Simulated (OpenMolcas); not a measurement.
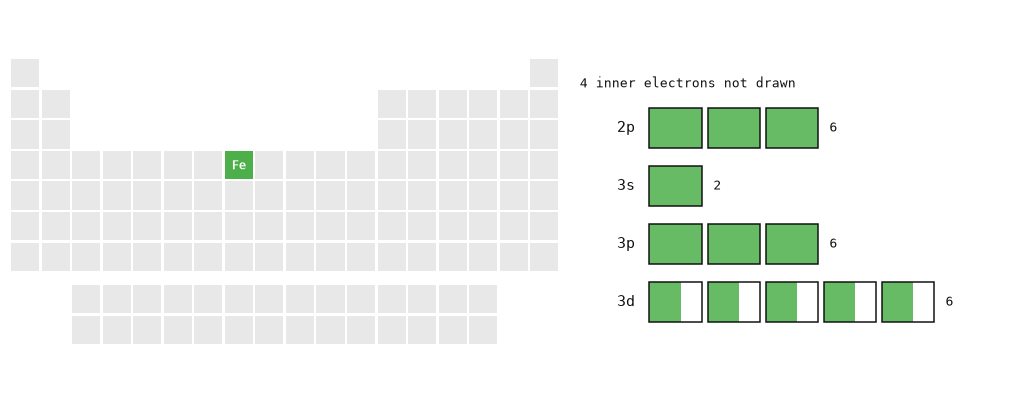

*Left, the place of iron in the periodic table; right, the outer shells of the leading configuration of the lowest level: a box for each of the 2l + 1 orbitals, shaded by the share of the shell that is filled, with the electron count at the right.*

Run report: Fe²⁺, multiconfigurational calculation (part 1 of 2)

System: Fe²⁺, among 5 point charges of −1 e at 2.08 Å, trigonal bipyramid (D3h), axial distortion 1.07, whose field is part of the energies.
Method: state-averaged CASSCF, active space 6 electrons in the shell 3d, basis ANO-RCC-VDZP, DKH2 scalar Hamiltonian, spin-orbit coupling by RASSI with atomic mean-field integrals (OpenMolcas).

## Input file
```
&GATEWAY
Coord
1

Fe 0.0 0.0 0.0
Basis=ANO-RCC-VDZP
Group=NoSym
NoMove
AngMom=0.0 0.0 0.0
AMFI
XField
5 Angstrom 0
2.080000 0.000000 0.000000 -1.000000
-1.040000 1.801333 0.000000 -1.000000
-1.040000 -1.801333 0.000000 -1.000000
0.000000 0.000000 2.225600 -1.000000
0.000000 0.000000 -2.225600 -1.000000
&SEWARD
&RASSCF
FileOrb=start.orb
Symmetry=1
Spin=5
nActEl=6 0 0
Inactive=9
Ras2=5
CIRoot=5 5 1
SDav=5
CIMx=300
Iter=120 100
PrWF=0.3
OrbListing=Nothing
MaxOrb=0
>>> COPY $Project.JobIph JOB001
&RASSCF
FileOrb=start.orb
Symmetry=1
Spin=3
nActEl=6 0 0
Inactive=9
Ras2=5
CIRoot=45 45 1
SDav=45
CIMx=300
Iter=120 100
PrWF=0.3
OrbListing=Nothing
MaxOrb=0
>>> COPY $Project.JobIph JOB002
&RASSCF
FileOrb=start.orb
Symmetry=1
Spin=1
nActEl=6 0 0
Inactive=9
Ras2=5
CIRoot=50 50 1
SDav=50
CIMx=300
Iter=120 100
PrWF=0.3
OrbListing=Nothing
MaxOrb=0
>>> COPY $Project.JobIph JOB003
&RASSI
NrOfJobIphs=3 5 45 50
1 2 3 4 5
1 2 3 4 5 6 7 8 9 10 11 12 13 14 15 16 17 18 19 20 21 22 23 24 25 26 27
28 29 30 31 32 33 34 35 36 37 38 39 40 41 42 43 44 45
1 2 3 4 5 6 7 8 9 10 11 12 13 14 15 16 17 18 19 20 21 22 23 24 25 26 27
28 29 30 31 32 33 34 35 36 37 38 39 40 41 42 43 44 45 46 47 48 49 50
IphNames
JOB001
JOB002
JOB003
EJob
SpinOrbit
DIPRint=1.0
SOCoupling=1000.0
Subsets=2
Property=9
'ANGMOM' 1 'ANGMOM' 2 'ANGMOM' 3 'MLTPL  1' 1 'MLTPL  1' 2 'MLTPL  1' 3
'AMFI' 1 'AMFI' 2 'AMFI' 3
SOProperty=3
'ANGMOM' 1 'ANGMOM' 2 'ANGMOM' 3
```

The file start.orb holds starting orbitals from an earlier step. A driver script formed the levels outside the program, from RASSI's spin-orbit matrix and the active-space energies, averaged over the components of each term or state.

Hardware: 1 thread of Arm Neoverse V2, 24 GiB of memory available, shared host.

Command:
```bash
OMP_NUM_THREADS=1 MOLCAS_MEM=1689 MOLCAS_PROJECT=a pymolcas a.inp > a.log  # once for each step of the input, in one work folder
```

## Output (extracts)
```
--- SEWARD ---
Basis set label: FE.ANO-RCC...5S4P2D1F.

      Electronic valence basis set:
      ------------------
      Associated Effective Charge  26.000000 au
      Associated Actual Charge     26.000000 au
      Nuclear Model: Point charge

      Shell  nPrim  nBasis  Cartesian Spherical Contaminant
         s      21       5        X
         p      15       4        X
         d      10       2                 X
         f       6       1                 X
                  Relativistic Douglas-Kroll-Hess integrals:
                    - DKH order of Hamiltonian: 2
                    - DKH order of Properties : 0
                  Atomic mean-field integrals
--- RASSCF ---
Wave function specifications:
      -----------------------------

      Number of closed shell electrons          18
      Number of electrons in active shells       6
      Max number of holes in RAS1 space          0
      Max nr of electrons in RAS3 space          0
      Number of inactive orbitals                9
      Number of active orbitals                  5
      Number of secondary orbitals              20
      Spin quantum number                      2.0
      State symmetry                             1
Orbital specifications:
      -----------------------

      Symmetry species                           1
                                                 a
      Frozen orbitals                            0
      Inactive orbitals                          9
      Active orbitals                            5
      RAS1 orbitals                              0
      RAS2 orbitals                              5
      RAS3 orbitals                              0
      Secondary orbitals                        20
      Deleted orbitals                           0
      Number of basis functions                 34
      Number of CSFs                             5
      Number of root(s) required                 5
      Iter CI   SX   CI       RASSCF       Energy    max ROT     max BLB   max BLB  Level Ln srch  Step   QN
          iter iter root      energy       change     param      element    value   shift minimum  type update
 Nr of preliminary CI iterations:   1
      Total energies have been shifted. Add                -1000.00 au
        1   1    7    0  -272.95184042    0.00E+00  -9.19E-02   12  25 1  1.71E-01*  0.07   0.00    SX    NO
        2   1    7    0  -272.97571098   -2.39E-02*  5.09E-02    8  21 1  1.72E-01*  0.27   0.00    SX    NO
        3   1    7    0  -272.98785055   -1.21E-02* -3.55E-02    9  22 1 -1.01E-01*  0.12   0.00    SX    NO
        4   1    7    0  -272.99155502   -3.70E-03* -2.60E-02    8  21 1  7.51E-02*  0.22   0.00    SX    NO
        5   1    7    0  -272.99403007   -2.48E-03*  1.01E-02    9  22 1 -5.32E-02*  0.15   0.59    LS   YES
        6   1    6    0  -272.99631788   -2.29E-03* -5.86E-04    9  22 1 -3.10E-03*  0.18   1.05    QN   YES
        7   1    5    0  -272.99632393   -6.05E-06* -1.53E-04   14  20 1 -1.83E-04*  0.18   1.06    QN   YES
        8   1    4    0  -272.99632404   -1.08E-07* -5.38E-05   14  20 1 -5.03E-05   0.18   1.30    QN   YES
        9   1    3    0  -272.99632405   -8.75E-09   4.02E-06    7  20 1  9.10E-06   0.18   1.03    QN   YES
      Convergence after  9 iterations
       10   1    3    0  -272.99632405   -5.05E-11   4.02E-06    7  20 1  1.28E-06   0.18   1.03    QN   YES
      Natural orbitals and occupation numbers for root  1
      sym 1:   1.000000   2.000000   1.000000   1.000000   1.000000
      Natural orbitals and occupation numbers for root  2
      sym 1:   2.000000   1.000000   1.000000   1.000000   1.000000
      Natural orbitals and occupation numbers for root  3
      sym 1:   2.000000   1.000000   1.000000   1.000000   1.000000
::    RASSCF root number  1 Total energy:  -1272.99915270
::    RASSCF root number  2 Total energy:  -1272.99915270
::    RASSCF root number  3 Total energy:  -1272.99708796
::    RASSCF root number  4 Total energy:  -1272.99708795
::    RASSCF root number  5 Total energy:  -1272.98913892
--- RASSCF ---
Wave function specifications:
      -----------------------------

      Number of closed shell electrons          18
      Number of electrons in active shells       6
      Max number of holes in RAS1 space          0
      Max nr of electrons in RAS3 space          0
      Number of inactive orbitals                9
      Number of active orbitals                  5
      Number of secondary orbitals              20
      Spin quantum number                      1.0
      State symmetry                             1
Orbital specifications:
      -----------------------

      Symmetry species                           1
                                                 a
      Frozen orbitals                            0
      Inactive orbitals                          9
      Active orbitals                            5
      RAS1 orbitals                              0
      RAS2 orbitals                              5
      RAS3 orbitals                              0
      Secondary orbitals                        20
      Deleted orbitals                           0
      Number of basis functions                 34
      Number of CSFs                            45
      Number of root(s) required                45
      Iter CI   SX   CI       RASSCF       Energy    max ROT     max BLB   max BLB  Level Ln srch  Step   QN
          iter iter root      energy       change     param      element    value   shift minimum  type update
 Nr of preliminary CI iterations:   1
      Total energies have been shifted. Add                -1000.00 au
        1   1    6    0  -272.84129071    0.00E+00  -1.06E-02   11  24 1 -1.84E-02*  0.18   0.00    SX    NO
        2   1    6    0  -272.84185133   -5.61E-04* -5.37E-03    8  20 1 -2.20E-02*  0.15   0.00    SX    NO
        3   1    6    0  -272.84197556   -1.24E-04* -4.57E-03    7  21 1  1.22E-02*  0.17   0.00    SX    NO
        4   1    6    0  -272.84204093   -6.54E-05* -3.32E-03    7  21 1 -1.00E-02*  0.16   0.00    SX    NO
        5   1    6    0  -272.84207590   -3.50E-05*  1.42E-03    7  21 1  7.35E-03*  0.17   0.57    LS   YES
        6   1    5    0  -272.84212236   -4.65E-05* -2.49E-05    9  22 1 -6.93E-05   0.16   1.01    QN   YES
        7   1    4    0  -272.84212237   -1.58E-08*  8.33E-06    9  22 1 -2.55E-05   0.16   1.23    QN   YES
        8   1    3    0  -272.84212237   -8.03E-10  -1.67E-06   14  20 1 -1.06E-06   0.16   1.03    QN   YES
      Convergence after  8 iterations
        9   1    3    0  -272.84212237   -9.32E-12  -1.67E-06    7  21 1  4.50E-07   0.16   1.03    QN   YES
      Natural orbitals and occupation numbers for root  1
      sym 1:   1.679075   1.679075   0.371850   1.135000   1.135000
      Natural orbitals and occupation numbers for root  2
      sym 1:   1.151049   1.654924   0.743448   1.212937   1.237641
      Natural orbitals and occupation numbers for root  3
      sym 1:   1.654924   1.151049   0.743132   1.225798   1.225097
::    RASSCF root number  1 Total energy:  -1272.90126593
::    RASSCF root number  2 Total energy:  -1272.89906220
::    RASSCF root number  3 Total energy:  -1272.89906220
::    RASSCF root number  4 Total energy:  -1272.89849111
::    RASSCF root number  5 Total energy:  -1272.89849111
::    RASSCF root number  6 Total energy:  -1272.89606898
::    RASSCF root number  7 Total energy:  -1272.89606898
::    RASSCF root number  8 Total energy:  -1272.89536681
::    RASSCF root number  9 Total energy:  -1272.89532547
::    RASSCF root number 10 Total energy:  -1272.89300503
::    RASSCF root number 11 Total energy:  -1272.89300503
::    RASSCF root number 12 Total energy:  -1272.88691555
::    RASSCF root number 13 Total energy:  -1272.88591516
::    RASSCF root number 14 Total energy:  -1272.88591516
::    RASSCF root number 15 Total energy:  -1272.88040663
::    RASSCF root number 16 Total energy:  -1272.88040663
::    RASSCF root number 17 Total energy:  -1272.87985079
::    RASSCF root number 18 Total energy:  -1272.87978248
::    RASSCF root number 19 Total energy:  -1272.87934940
::    RASSCF root number 20 Total energy:  -1272.87934940
::    RASSCF root number 21 Total energy:  -1272.87829666
::    RASSCF root number 22 Total energy:  -1272.87233863
::    RASSCF root number 23 Total energy:  -1272.87225812
::    RASSCF root number 24 Total energy:  -1272.87102248
::    RASSCF root number 25 Total energy:  -1272.87102248
::    RASSCF root number 26 Total energy:  -1272.86682876
::    RASSCF root number 27 Total energy:  -1272.86682876
::    RASSCF root number 28 Total energy:  -1272.86669842
::    RASSCF root number 29 Total energy:  -1272.86664051
::    RASSCF root number 30 Total energy:  -1272.86664051
--- RASSCF ---
Wave function specifications:
      -----------------------------

      Number of closed shell electrons          18
      Number of electrons in active shells       6
      Max number of holes in RAS1 space          0
      Max nr of electrons in RAS3 space          0
      Number of inactive orbitals                9
      Number of active orbitals                  5
      Number of secondary orbitals              20
      Spin quantum number                      0.0
      State symmetry                             1
Orbital specifications:
      -----------------------

      Symmetry species                           1
                                                 a
      Frozen orbitals                            0
      Inactive orbitals                          9
      Active orbitals                            5
      RAS1 orbitals                              0
      RAS2 orbitals                              5
      RAS3 orbitals                              0
      Secondary orbitals                        20
      Deleted orbitals                           0
      Number of basis functions                 34
      Number of CSFs                            50
      Number of root(s) required                50
      Iter CI   SX   CI       RASSCF       Energy    max ROT     max BLB   max BLB  Level Ln srch  Step   QN
          iter iter root      energy       change     param      element    value   shift minimum  type update
 Nr of preliminary CI iterations:   1
      Total energies have been shifted. Add                -1000.00 au
        1   1    6    0  -272.76543548    0.00E+00  -4.97E-03   11  24 1 -8.59E-03*  0.16   0.00    SX    NO
        2   1    6    0  -272.76557038   -1.35E-04*  2.61E-03    8  20 1 -1.11E-02*  0.15   0.00    SX    NO
        3   1    6    0  -272.76560154   -3.12E-05*  2.23E-03    7  21 1  6.32E-03*  0.16   0.00    SX    NO
        4   1    6    0  -272.76561822   -1.67E-05* -1.65E-03    7  21 1 -5.24E-03*  0.15   0.00    SX    NO
        5   1    6    0  -272.76562763   -9.41E-06*  7.13E-04    7  21 1  3.92E-03*  0.16   0.57    LS   YES
        6   1    4    0  -272.76564094   -1.33E-05*  1.10E-05    9  22 1 -3.93E-05   0.16   1.00    QN   YES
        7   1    4    0  -272.76564094   -3.07E-09   4.43E-06    9  22 1 -1.14E-05   0.16   1.28    QN   YES
      Convergence after  7 iterations
        8   1    4    0  -272.76564094   -1.81E-10   4.43E-06   12  15 1  5.67E-07   0.16   1.28    QN   YES
      Natural orbitals and occupation numbers for root  1
      sym 1:   1.880406   1.882137   1.003444   0.230560   1.003453
      Natural orbitals and occupation numbers for root  2
      sym 1:   1.882137   1.880406   1.003453   0.230560   1.003444
      Natural orbitals and occupation numbers for root  3
      sym 1:   1.457493   1.457493   1.178000   0.729015   1.178000
::    RASSCF root number  1 Total energy:  -1272.85276459
::    RASSCF root number  2 Total energy:  -1272.85276459
::    RASSCF root number  3 Total energy:  -1272.84953241
::    RASSCF root number  4 Total energy:  -1272.84947580
::    RASSCF root number  5 Total energy:  -1272.84820272
::    RASSCF root number  6 Total energy:  -1272.84820272
::    RASSCF root number  7 Total energy:  -1272.84754979
::    RASSCF root number  8 Total energy:  -1272.84631463
::    RASSCF root number  9 Total energy:  -1272.84631463
::    RASSCF root number 10 Total energy:  -1272.84609245
::    RASSCF root number 11 Total energy:  -1272.84609245
::    RASSCF root number 12 Total energy:  -1272.83970852
::    RASSCF root number 13 Total energy:  -1272.83970820
::    RASSCF root number 14 Total energy:  -1272.83922322
::    RASSCF root number 15 Total energy:  -1272.83922322
::    RASSCF root number 16 Total energy:  -1272.83820460
::    RASSCF root number 17 Total energy:  -1272.83774963
::    RASSCF root number 18 Total energy:  -1272.83774963
::    RASSCF root number 19 Total energy:  -1272.83541765
::    RASSCF root number 20 Total energy:  -1272.83541765
::    RASSCF root number 21 Total energy:  -1272.83290763
::    RASSCF root number 22 Total energy:  -1272.83286514
::    RASSCF root number 23 Total energy:  -1272.81092166
::    RASSCF root number 24 Total energy:  -1272.80189785
::    RASSCF root number 25 Total energy:  -1272.80189785
::    RASSCF root number 26 Total energy:  -1272.79671736
::    RASSCF root number 27 Total energy:  -1272.79671736
::    RASSCF root number 28 Total energy:  -1272.79414761
::    RASSCF root number 29 Total energy:  -1272.76739364
::    RASSCF root number 30 Total energy:  -1272.76739364
```

(Continued in part 2.) Outcome of the run: converged.

Run time: the OpenMolcas run behind this took 21 s (wall time) on one thread of Arm Neoverse V2. The machine was shared with other jobs, which can slow a run.
